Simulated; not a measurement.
**GaN (P6_3mc): refractive index against wavelength**

The refractive index of GaN (P6_3mc) along x below the direct gap (1.96 eV on the mesh) is read from one computed spectrum, n = √(Re ε). x, y and z are the Cartesian axes of the input cell.

It takes space group P6_3mc (No. 186, hexagonal). Conventional cell: a = 3.180 Å, b = 3.180 Å, c = 5.166 Å, α = 90.00°, β = 90.00°, γ = 120.00°. Ga on site b has 4 N at 1.94 to 1.95 Å as nearest neighbours. N on site b has 4 Ga at 1.94 to 1.95 Å as nearest neighbours.

Method: PBE, independent particles, k-mesh 12×12×6 with interpolation inside its cells, Gaussian parameter 0.1 eV.

Launch of the response step: `dft run input.yaml --threads 4 --pin off --max-ram 8192MiB --backend cpu --events-out ev --progress --plain --runs-dir out`. The run took 35 s, on 4 threads of Arm Neoverse V2, on a shared host.

| wavelength (nm) | photon energy E (eV) | n |
| --- | --- | --- |
| 3000 | 0.413 | 2.4298 |
| 2000 | 0.620 | 2.4362 |
| 1550 | 0.800 | 2.4442 |
| 1310 | 0.946 | ? |
| 1064 | 1.165 | 2.4688 |

In the single-oscillator model n² − 1 = E₀E_d/(E₀² − E²), so 1/(n² − 1) = E₀/E_d − E²/(E₀E_d) is linear in E².

Working, on the rows shown:

| x = E² (eV²) | y = 1/(n² − 1) |
| --- | --- |
| 0.170801 | 0.203918 |
| 0.384302 | 0.202631 |
| 0.639837 | 0.201041 |
| 1.35784 | 0.196272 |

Means: x̄ = 0.6382, ȳ = 0.20097. Σ(x − x̄)(y − ȳ) = -0.005181, Σ(x − x̄)² = 0.8008. Slope = -0.005181 / 0.8008 = -0.006469; intercept = ȳ − slope · x̄ = 0.20509. Turned back into n, the line misses the rows shown by at most 0.00043.

Predict the last column of the withheld row from the fit.

At x = 0.89576 the line gives y = 0.1993, that is 2.4531. The run gave 2.4525, so the interpolation is off by 0.00058, 1.5 % of the range in the table.

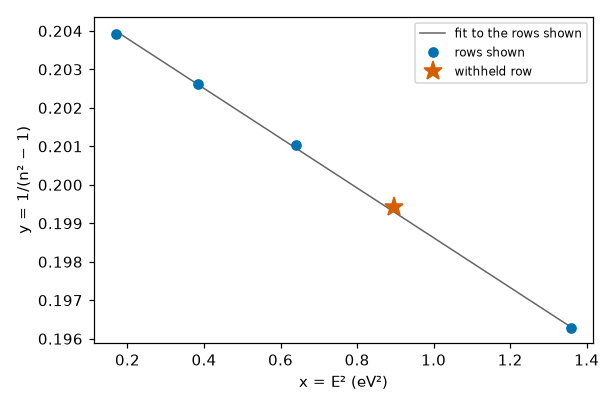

Refitted with all rows, the slope is -0.006442 and the intercept 0.2051. These give E₀ = √(intercept/−slope) = 5.64 eV and E_d = E₀/intercept = 27.5 eV; E₀ is 2.9 times the direct gap. The electronic limit at long wavelengths, without lattice vibrations, is n = √(1 + 1/intercept) = 2.424. The cell comes from an older database entry, whose edges can be off by a per cent or so. Excitons are left out and so are local fields; PBE gaps are as a rule too small. Spin-orbit coupling is left out.
